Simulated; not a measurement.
# PbSe (Clausthalite, Fm-3m) under uniaxial strain along [001]

Aim: how do the optical modes of PbSe (Clausthalite, Fm-3m) shift and split under this strain?

Method: DFT PBE, scalar-relativistic, plane waves, PAW; PAW set soft_1.

## 1. Set-up

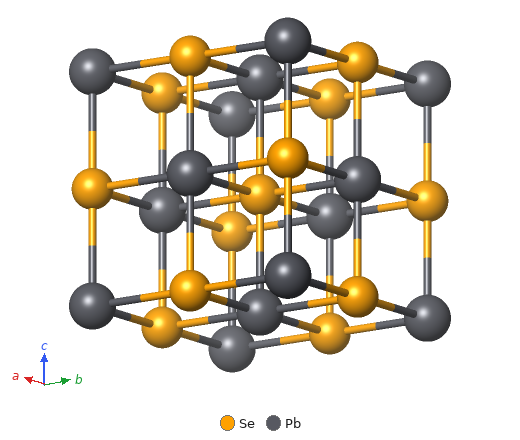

The starting structure, seen from a free direction (selenium orange, lead dark grey). This picture shows the conventional cell, with its axes. Some periodic images of atoms are drawn too.

As a file:

```cif
data_structure
_symmetry_space_group_name_H-M 'P 1'
_symmetry_Int_Tables_number 1
_cell_length_a 4.3284
_cell_length_b 4.3284
_cell_length_c 4.3284
_cell_angle_alpha 60.000
_cell_angle_beta 60.000
_cell_angle_gamma 60.000
_cell_volume 57.34
loop_
_atom_site_label
_atom_site_type_symbol
_atom_site_fract_x
_atom_site_fract_y
_atom_site_fract_z
_atom_site_occupancy
Se1 Se 0.50000 0.50000 0.50000 1
Pb2 Pb 0.00000 0.00000 0.00000 1
```

## 2. Bringing the structure to rest

Harmonic phonons are second derivatives at a point where the forces vanish, and they are wanted at zero stress, so atoms and cell are relaxed first.

File input.yaml:

```yaml
crystal:
  lattice:
    - [0.0, 3.06065, 3.06065]
    - [3.06065, 0.0, 3.06065]
    - [3.06065, 3.06065, 0.0]
  atoms:
    - { symbol: Se, position: [0.5, 0.5, 0.5] }
    - { symbol: Pb, position: [0.0, 0.0, 0.0] }
kpoints:
  mp_grid: { grid: [10, 10, 10] }
hamiltonian:
  xc: pbe
  pseudopotentials: { kind: paw, paw: { folder: soft_1 } }
scf:
  occupations: { method: gaussian, width: 0.01 }
output:
  forces: true
  stress: true
  eigenvalues: true
  write_density: true
  write_potential: true
  elf: true
  volumetric_format: npy
relax:
  adjacent_minimum: "off"
  f_tol: 0.005
  max_steps: 80
  cell: { stress_tol: 0.05 }
```

Started as:

```sh
$ dft run input.yaml --threads 4 --pin off --max-ram 10240MiB --backend cpu --events-out ev --progress --plain --runs-dir out
```

Numbers of over 12 decimals in the logs are rounded to 6 here.

The program printed:

```text
Engine: dft, x86_64-unknown-linux-gnu
Pseudopotentials: kind: paw
Pseudopotential: Se, paw, valence charge 16, recommended cutoff 420 eV (normal), soft_1/Se.paw
Pseudopotential: Pb, paw, valence charge 14, recommended cutoff 420 eV (normal), soft_1/Pb.paw
Functional definition: PBE
  parameter kappa = 0.804
  parameter beta = 0.066725
  exchange = pbe_x(kappa = kappa, mu = beta*pi^2/3)
  correlation = pbe_c(beta = beta)
Crystal: 2 atoms, lattice volume = 57.342 Å³
Basis set: ecut = 420 eV, 1139 PW (Γ), exchange–correlation on 60×60×60 points (8 copies of the dense FFT grid, shifted against one another)
Bands: 19, of which v1, the nominal top of the filled ones, is band 15 counted from 1 (14 counted from 0)
Symmetry: 48 space group operations
Space group: Fm-3m (ITA 225), of the structure as read, at distance tolerance 3.9e-5 Å
k-points: 47 of 1000
Non-local potential: Se, projectors of the file, l = 0: 2, l = 1: 2, l = 2: 3, l = 3: 1
Non-local potential: Pb, projectors of the file, l = 0: 2, l = 1: 2, l = 2: 2, l = 3: 1
PAW form: soft (Blöchl's): semilocal exchange-correlation on the pseudo side does not see the compensation charge
PAW one-centre angular grid: Se, 590 points (default); XC on 64 Gauss nodes
PAW one-centre angular grid: Pb, 590 points (default); XC on 64 Gauss nodes
Initial density: superposition of atomic densities (chi_scale 0.1, normalization cell, long waves kept (reshape's long-wave potential 0.00 eV rms))
Initial wavefunctions: pseudopotential atomic-orbital guess
Functional: x = pbe(κ = 0.804, μ = 0.219515), c = pbe(β = 0.066725)
SCF iter   1: F=—  HF=-17379.120430 eV  |F-HF|=—  |Δ(HF+E_count)|=         —  Δρ=2.12e-2  dr2=4.06e-1  ethr=3.10e-3  ⟨swp⟩=7.2  Hψ=4697  notcnv=0
preconditioner: auto → none  [insulator: Δε(μ)=0.450 eV  Ē_g=15.248 eV  σ=0.010 eV  W_gap=1.00  n_scr=14 (ndim 8)  ℏωp=21.9 eV  f_vac=0.000  D(μ)=0.00/eV (n_scr^D=0)  ε∞_Penn≈3.1]
SCF iter   2: F=—  HF=-17379.050653 eV  |F-HF|=—  |Δ(HF+E_count)|=   6.98e-2  Δρ=1.07e-2  dr2=1.01e-1  ethr=1.35e-3  ⟨swp⟩=2.0  Hψ=1452  notcnv=0
SCF iter   3: F=—  HF=-17379.032022 eV  |F-HF|=—  |Δ(HF+E_count)|=   1.86e-2  Δρ=1.44e-3  dr2=1.03e-3  ethr=3.38e-4  ⟨swp⟩=2.6  Hψ=1314  notcnv=0
SCF iter   4: F=—  HF=-17379.031314 eV  |F-HF|=—  |Δ(HF+E_count)|=   7.08e-4  Δρ=3.86e-4  dr2=2.64e-5  ethr=3.43e-6  ⟨swp⟩=2.2  Hψ=2127  notcnv=0
SCF iter   5: F=—  HF=-17379.031382 eV  |F-HF|=—  |Δ(HF+E_count)|=   6.83e-5  Δρ=1.04e-4  dr2=3.29e-6  ethr=8.80e-8  ⟨swp⟩=2.0  Hψ=1783  notcnv=0
SCF iter   6: F=—  HF=-17379.031385 eV  |F-HF|=—  |Δ(HF+E_count)|=   2.76e-6  Δρ=2.71e-5  dr2=1.47e-7  ethr=1.10e-8  ⟨swp⟩=2.0  Hψ=1598  notcnv=0
SCF iter   7: F=-17379.031386 eV  HF=-17379.031386 eV  |F-HF|=5.57e-9  |Δ(HF+E_count)|=   6.71e-7  Δρ=4.09e-6  dr2=5.71e-9  ethr=3.33e-10  ⟨swp⟩=9.1  Hψ=6144  notcnv=0
SCF 1 converged in 7 iterations: F = -17379.031386 eV  dr2 = 5.71e-9
  greatest PAW one-centre occupation: 1.000 electrons in one spin orbital (limit 2), on the Se atom at site 0 (counted from 0), in its partial waves of l = 2
relax step   1: F+E_penalty+E_count = -17379.03138568 eV  Δ(F+E_penalty+E_count) = +0.000e0 eV  max|allowed force component| = 2.761e-30 eV/Å  Δτ_max = 0.0000 Å  P = +2.434 GPa  Ω = 57.342 Å³  (7 SCF iters, dr2 threshold 1.00e-7 eV, accepted)
Crystal: 2 atoms, lattice volume = 61.386 Å³
Basis set: ecut = 420 eV, 1243 PW (Γ), exchange–correlation on 60×60×60 points (8 copies of the dense FFT grid, shifted against one another)
Initial density: handed on by an earlier stage of this run
Initial wavefunctions: those handed on with the density
iter 1 solved again at ethr=8.52e-6 eV; its pass at ethr=3.10e-3 eV (dr2=2.56e-3 eV) is discarded
SCF iter   1: F=—  HF=-17379.047255 eV  |F-HF|=—  |Δ(HF+E_count)|=         —  Δρ=1.42e-3  dr2=2.32e-3  ethr=8.52e-6  ⟨swp⟩=2.9  Hψ=6541  notcnv=0
preconditioner: auto → none  [insulator: Δε(μ)=0.515 eV  Ē_g=15.088 eV  σ=0.010 eV  W_gap=1.00  n_scr=14 (ndim 8)  ℏωp=21.2 eV  f_vac=0.037  D(μ)=0.00/eV (n_scr^D=0)  ε∞_Penn≈3.0]
SCF iter   2: F=—  HF=-17379.047049 eV  |F-HF|=—  |Δ(HF+E_count)|=   2.07e-4  Δρ=7.84e-4  dr2=5.42e-4  ethr=7.73e-6  ⟨swp⟩=3.0  Hψ=1457  notcnv=0
SCF iter   3: F=—  HF=-17379.047064 eV  |F-HF|=—  |Δ(HF+E_count)|=   1.57e-5  Δρ=3.46e-4  dr2=9.96e-5  ethr=1.81e-6  ⟨swp⟩=2.4  Hψ=1701  notcnv=0
SCF iter   4: F=—  HF=-17379.047095 eV  |F-HF|=—  |Δ(HF+E_count)|=   3.11e-5  Δρ=5.96e-5  dr2=1.75e-6  ethr=3.32e-7  ⟨swp⟩=2.3  Hψ=1484  notcnv=0
SCF iter   5: F=-17379.047097 eV  HF=-17379.047097 eV  |F-HF|=1.62e-7  |Δ(HF+E_count)|=   1.50e-6  Δρ=2.36e-5  dr2=1.69e-7  ethr=6.67e-10  ⟨swp⟩=11.2  Hψ=8647  notcnv=0
SCF 2 converged in 5 iterations: F = -17379.047097 eV  dr2 = 1.69e-7
relax step   2: F+E_penalty+E_count = -17379.04709698 eV  Δ(F+E_penalty+E_count) = -1.571e-2 eV  max|allowed force component| = 2.925e-30 eV/Å  Δτ_max = 0.0000 Å  P = -0.943 GPa  Ω = 61.386 Å³  energy of the carried Pulay correction = -5.029e-4 eV  (5 SCF iters, dr2 threshold 2.00e-7 eV, accepted)
Crystal: 2 atoms, lattice volume = 60.200 Å³
iter 1 solved again at ethr=9.20e-7 eV; its pass at ethr=3.10e-3 eV (dr2=2.76e-4 eV) is discarded
SCF iter   1: F=—  HF=-17379.051093 eV  |F-HF|=—  |Δ(HF+E_count)|=         —  Δρ=3.96e-4  dr2=1.75e-4  ethr=9.20e-7  ⟨swp⟩=3.0  Hψ=6430  notcnv=0
preconditioner: auto → none  [insulator: Δε(μ)=0.441 eV  Ē_g=15.165 eV  σ=0.010 eV  W_gap=1.00  n_scr=14 (ndim 8)  ℏωp=21.4 eV  f_vac=0.026  D(μ)=0.00/eV (n_scr^D=0)  ε∞_Penn≈3.0]
SCF iter   2: F=—  HF=-17379.051069 eV  |F-HF|=—  |Δ(HF+E_count)|=   2.39e-5  Δρ=2.20e-4  dr2=3.80e-5  ethr=5.82e-7  ⟨swp⟩=2.0  Hψ=1251  notcnv=0
SCF iter   3: F=—  HF=-17379.051069 eV  |F-HF|=—  |Δ(HF+E_count)|=   2.14e-7  Δρ=9.15e-5  dr2=6.63e-6  ethr=1.27e-7  ⟨swp⟩=2.2  Hψ=1205  notcnv=0
SCF iter   4: F=-17379.051070 eV  HF=-17379.051070 eV  |F-HF|=4.61e-8  |Δ(HF+E_count)|=   1.01e-6  Δρ=1.43e-5  dr2=1.42e-7  ethr=6.67e-10  ⟨swp⟩=8.2  Hψ=7123  notcnv=0
SCF 3 converged in 4 iterations: F = -17379.051070 eV  dr2 = 1.42e-7
relax step   3: F+E_penalty+E_count = -17379.05107022 eV  Δ(F+E_penalty+E_count) = -3.973e-3 eV  max|allowed force component| = 6.837e-30 eV/Å  Δτ_max = 0.0000 Å  P = -0.077 GPa  Ω = 60.200 Å³  energy of the carried Pulay correction = -3.613e-4 eV  (4 SCF iters, dr2 threshold 2.00e-7 eV, accepted)
[...]
relax step   4: F+E_penalty+E_count = -17379.05110742 eV  Δ(F+E_penalty+E_count) = -3.720e-5 eV  max|allowed force component| = 2.301e-30 eV/Å  Δτ_max = 0.0000 Å  P = +0.002 GPa  Ω = 60.097 Å³  energy of the carried Pulay correction = -3.488e-4 eV  (4 SCF iters, dr2 threshold 1.49e-8 eV, accepted)
Initial wavefunctions: pseudopotential atomic-orbital guess (no wavefunctions were taken with the density)
iter 1 solved again at ethr=5.80e-8 eV; its pass at ethr=3.10e-3 eV (dr2=1.74e-5 eV) is discarded
SCF iter   1: F=—  HF=-17379.044202 eV  |F-HF|=—  |Δ(HF+E_count)|=         —  Δρ=7.42e-4  dr2=1.23e-5  ethr=5.80e-8  ⟨swp⟩=3.2  Hψ=7326  notcnv=0
preconditioner: auto → none  [insulator: Δε(μ)=0.444 eV  Ē_g=15.170 eV  σ=0.010 eV  W_gap=1.00  n_scr=14 (ndim 8)  ℏωp=21.4 eV  f_vac=0.026  D(μ)=0.00/eV (n_scr^D=0)  ε∞_Penn≈3.0]
SCF iter   2: F=—  HF=-17379.049700 eV  |F-HF|=—  |Δ(HF+E_count)|=   5.50e-3  Δρ=3.73e-4  dr2=5.14e-6  ethr=4.09e-8  ⟨swp⟩=2.0  Hψ=1312  notcnv=0
SCF iter   3: F=—  HF=-17379.050878 eV  |F-HF|=—  |Δ(HF+E_count)|=   1.18e-3  Δρ=2.12e-4  dr2=7.35e-7  ethr=1.71e-8  ⟨swp⟩=2.0  Hψ=1128  notcnv=0
SCF iter   4: F=—  HF=-17379.051424 eV  |F-HF|=—  |Δ(HF+E_count)|=   5.46e-4  Δρ=4.98e-5  dr2=5.89e-8  ethr=2.45e-9  ⟨swp⟩=2.0  Hψ=1590  notcnv=0
SCF iter   5: F=—  HF=-17379.051454 eV  |F-HF|=—  |Δ(HF+E_count)|=   3.05e-5  Δρ=6.60e-6  dr2=3.15e-9  ethr=1.96e-10  ⟨swp⟩=2.0  Hψ=1598  notcnv=0
SCF iter   6: F=—  HF=-17379.051455 eV  |F-HF|=—  |Δ(HF+E_count)|=   5.00e-7  Δρ=6.55e-7  dr2=1.03e-10  ethr=1.05e-11  ⟨swp⟩=2.0  Hψ=1087  notcnv=0
SCF iter   7: F=-17379.051455 eV  HF=-17379.051455 eV  |F-HF|=0.00e0  |Δ(HF+E_count)|=   3.11e-9  Δρ=7.77e-8  dr2=7.35e-12  ethr=1.00e-12  ⟨swp⟩=6.2  Hψ=4049  notcnv=0
SCF 5 converged in 7 iterations: F = -17379.051455 eV  dr2 = 7.35e-12
relax step   5: F+E_penalty+E_count = -17379.05145482 eV  Δ(F+E_penalty+E_count) = -3.474e-4 eV  max|allowed force component| = 2.695e-30 eV/Å  Δτ_max = 0.0000 Å  P = +0.001 GPa  Ω = 60.097 Å³  stress off target by 1.08e-3 GPa  SCF on the basis re-selected at this cell (its energy is not comparable with the rows above)  (7 SCF iters)
basis re-selected at this cell: Δ(F+E_penalty+E_count) = -3.474e-4 eV, ΔP = -0.001 GPa vs the last step (what re-selecting the basis moved, of the pressure what is left beyond the Pulay correction that the steps carried, after the strain that the cell walked since its last selection, with what the two solves' SCF thresholds leave and, on support functions, any second-order correction that the steps lacked; it is no m [...]
SCF converged after 7 iterations
Free energy (F): -17379.051455 eV
Harris-Foulkes:  -17379.051455 eV  (|F-HF|=0.00e0)
Internal energy: -17379.051455 eV  (E = F + TS)
E sigma→0 (E₀):  -17379.051455 eV
Fermi energy:    8.398256 eV
--- Per-component energies (eV) ---
  E_band       = -444.837692
  E_kinetic    = 401.652316
  E_local      = -3793.809081  (includes V_loc(G=0)·N_el)
  E_nonlocal   = -49.219472
  E_hartree    = 1839.663699
  E_xc         = -291.493776
  E_vxc        = -228.828522  (∫ρ·V_xc dr)
  E_paw        = -12520.877986  (= ΣΔE_a)
  E_vpaw       = -453.960052  (= ΣTr[D̂ρ^β])
  E_aug_tail   = -0.000369  (compensation charges beyond the density's cutoff)
  E_ewald      = -2964.966787
  E_smearing   = -0.000000  (= −TS)
  E_closure    = -0.000000  (closes the sum)
  Σ components = -17379.051455   (vs F -17379.051455, Δ=0.00e0)
--- Forces (eV/Å), atoms counted from 1 ---
  atom   1  Se    -0.00000000     0.00000000     0.00000000
  atom   2  Pb    -0.00000000     0.00000000    -0.00000000
  max |Σ_I F_I| component: 6.18e-30 eV/Å
--- Stress (GPa, compression-positive) ---
        0.001082      -0.000000      -0.000000
       -0.000000       0.001082       0.000000
       -0.000000      -0.000000       0.001082
  P = ⅓ Tr σ = 0.0011 GPa (0.011 kbar)
--- Band table (eV; the first three rows and the last of 47) ---
  k-point 0: bands = [... 11 lower, 1.8349, 6.5435, 6.5435, 6.5435, 12.8218, 12.8218, 12.8218, 14.8357]
  k-point 1: bands = [... 11 lower, 1.6164, 6.5677, 6.5677, 6.6934, 12.1117, 12.3991, 12.3991, 14.6866]
  k-point 2: bands = [... 11 lower, 1.0734, 6.6397, 6.6397, 7.0451, 10.9378, 11.5711, 11.5711, 14.6621]
  k-point 46: bands = [... 11 lower, 0.4044, 4.0911, 4.5863, 7.1670, 10.5627, 12.8439, 13.4075, 15.0875]
--- Relaxed structure (4 steps of the walk, 4 accepted, 1 SCFs on fresh bases) ---
  F+E_penalty+E_count = -17379.05145482 eV   max|allowed force component| = 2.695e-30 eV/Å   (the final SCF, on the basis selected at the relaxed cell)
  cell:  # Å, volume = 60.0966 Å³
    - [0, 3.108899, 3.108899]
    - [3.108899, 0, 3.108899]
    - [3.108899, 3.108899, 0]
  atoms:
    - { symbol: Se, position: [0.5, 0.5, 0.5] }
    - { symbol: Pb, position: [0, 0, 0] }
```

Run time: 8.9 s. Hardware: 4 threads of AMD EPYC (Zen 3), shared host; peak memory 0.43 GiB.

Relaxation path:

| step | energy less that of the first step (eV) | largest force component (eV/Å) | pressure (GPa) | volume (Å³) |
| --- | --- | --- | --- | --- |
| 1 | 0.0000 | 0.0000 | 2.43 | 57.34 |
| 2 | -0.0157 | 0.0000 | -0.94 | 61.39 |
| 3 | -0.0197 | 0.0000 | -0.08 | 60.20 |
| 4 | -0.0197 | 0.0000 | 0.00 | 60.10 |
| 5* | -0.0201 | 0.0000 | 0.00 | 60.10 |

Relaxation steps marked * repeat the geometry before them on a plane-wave basis chosen anew for their cell, so energy and pressure can jump there.

The run keeps the 48 symmetry operations that it works with, so distortions that break them were not tested.

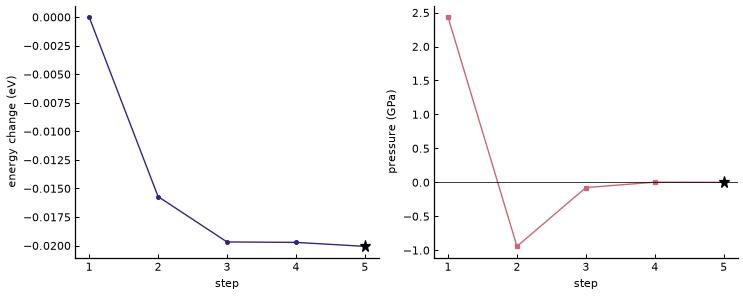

Energy and pressure along the relaxation. Stars mark steps on a basis chosen anew.

| conventional cell, symmetrised | before | after | change |
| --- | --- | --- | --- |
| a (Å) | 6.121 | 6.218 | +1.6 % |
| b (Å) | 6.121 | 6.218 | +1.6 % |
| c (Å) | 6.121 | 6.218 | +1.6 % |
| volume (Å³/atom) | 28.67 | 30.05 | +4.8 % |

The relaxed structure:

```xyz
2
Lattice="0.0000 3.1089 3.1089 3.1089 0.0000 3.1089 3.1089 3.1089 0.0000" Properties=species:S:1:pos:R:3 pbc="T T T"
Se    3.1089    3.1089    3.1089
Pb    0.0000    0.0000    0.0000
```

Numbers from this step:

```
pressure          : 0.001082 GPa
gap on the k-mesh : 0.4403 eV
volume per atom   : 30.05 Å³
```

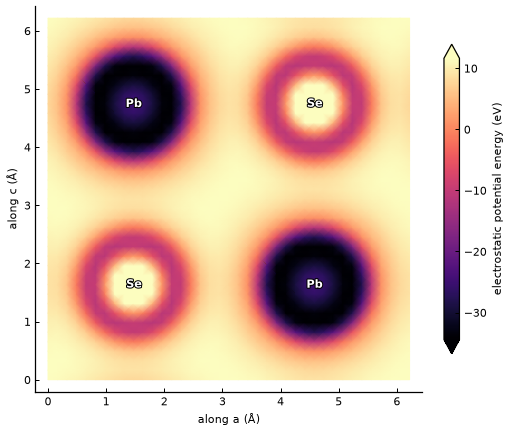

Electrostatic potential energy in the ac plane of the conventional cell at fractional y = 0.000, with atoms of Se and Pb within 0.2 Å of it. With pseudopotentials it is smooth inside the atoms' cores, unlike the true potential. The map starts off the cell's origin, so that atoms lie inside it.

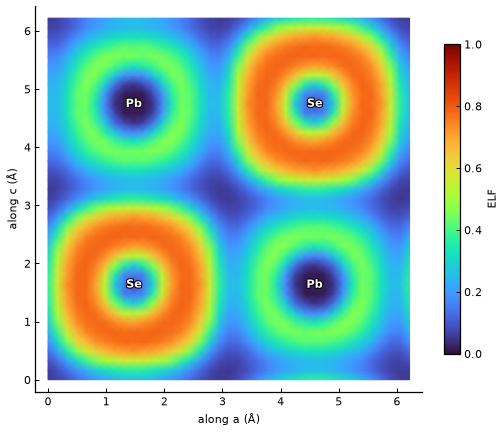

ELF in the ac plane of the conventional cell at fractional y = 0.000, with atoms of Se and Pb within 0.2 Å of it. It is the smooth field of the valence electrons, not physical close to the nuclei. The map starts off the cell's origin, so that atoms lie inside it.

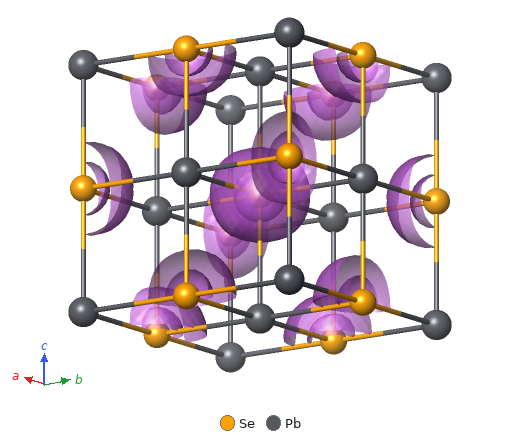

Surface of ELF = 0.71.

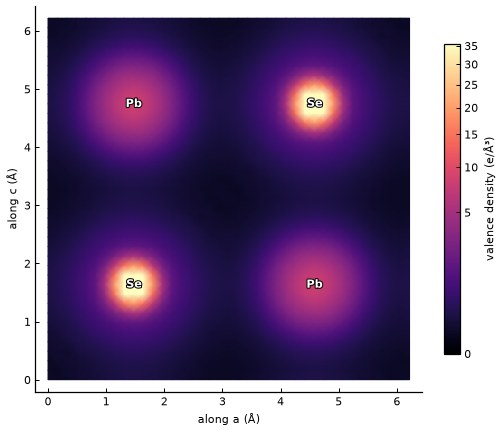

Valence density in the ac plane of the conventional cell at fractional y = 0.000, with atoms of Se and Pb within 0.2 Å of it. It is the smooth field of the valence electrons, not physical close to the nuclei. The map starts off the cell's origin, so that atoms lie inside it. The colour scale is stretched toward low values.

In this step the volume went from 28.67 to 30.05 Å³/atom.

## 3. Tight relaxation

A first tight relaxation and response on 12×12×12 k points, not shown, drew a warning on the mesh, so the tight relaxation is repeated on 16×16×16 points.

File input.yaml:

```yaml
crystal:
  lattice:
    - [0.0, 3.1088988456, 3.1088988456]
    - [3.1088988456, 0.0, 3.1088988456]
    - [3.1088988456, 3.1088988456, 0.0]
  atoms:
    - { symbol: Se, position: [0.5, 0.5, 0.5] }
    - { symbol: Pb, position: [0.0, 0.0, 0.0] }
kpoints:
  mp_grid: { grid: [16, 16, 16] }
hamiltonian:
  xc: pbe
  pseudopotentials: { kind: paw, paw: { folder: soft_1 } }
scf:
  occupations: { method: fixed }
output:
  forces: true
  stress: true
  eigenvalues: true
relax:
  adjacent_minimum: "off"
  f_tol: 0.001
  max_steps: 60
  cell: { stress_tol: 0.01 }
```

The program printed:

```text
[...]
Crystal: 2 atoms, lattice volume = 60.097 Å³
Basis set: ecut = 420 eV, 1211 PW (Γ), exchange–correlation on 60×60×60 points (8 copies of the dense FFT grid, shifted against one another)
Bands: 19, of which v1, the nominal top of the filled ones, is band 15 counted from 1 (14 counted from 0)
Symmetry: 48 space group operations
[...]
k-points: 145 of 4096
[...]
k-point 144: bands = [... 11 lower, 0.3597, 4.3288, 4.3288, 7.5077, 10.1402, 13.1277, 13.1277, 15.8628]
--- Relaxed structure (1 steps of the walk, 1 accepted, 1 SCFs on fresh bases) ---
[...]
cell:  # Å, volume = 60.0966 Å³
    - [0.0, 3.1088988456, 3.1088988456]
    - [3.1088988456, 0.0, 3.1088988456]
    - [3.1088988456, 3.1088988456, 0.0]
  atoms:
    - { symbol: Se, position: [0.5, 0.5, 0.5] }
    - { symbol: Pb, position: [0.0, 0.0, 0.0] }
[key lines of the parts left out:]
SCF converged after 6 iterations
Free energy (F): -17379.051282 eV
Fermi energy:    8.178268 eV
P = ⅓ Tr σ = 0.0040 GPa (0.040 kbar)
```

The job ended after 9.3 s (4 threads; peak memory 0.49 GiB).

Little changed from the start: no atom moved by 0.005 Å and no cell edge by 0.1 %.

This step gave:

```
pressure          : 0.004046 GPa
gap on the k-mesh : 0.4402 eV
```

The forces vanish by symmetry and the pressure is 0.004 GPa, within the tolerances set. The cell now holds 30.05 Å³/atom.

(Continued in part 2 of 3.)

[Logs are printed without paths, hosts, clocks, repeated set-up lines and the standing remarks that a program may print on its own settings, such as how far it seeks lower states.]

[Hosts, paths, dates, database ids (printed as entryN), source tags and the programs' standing remarks are cut or masked in the printed files.]
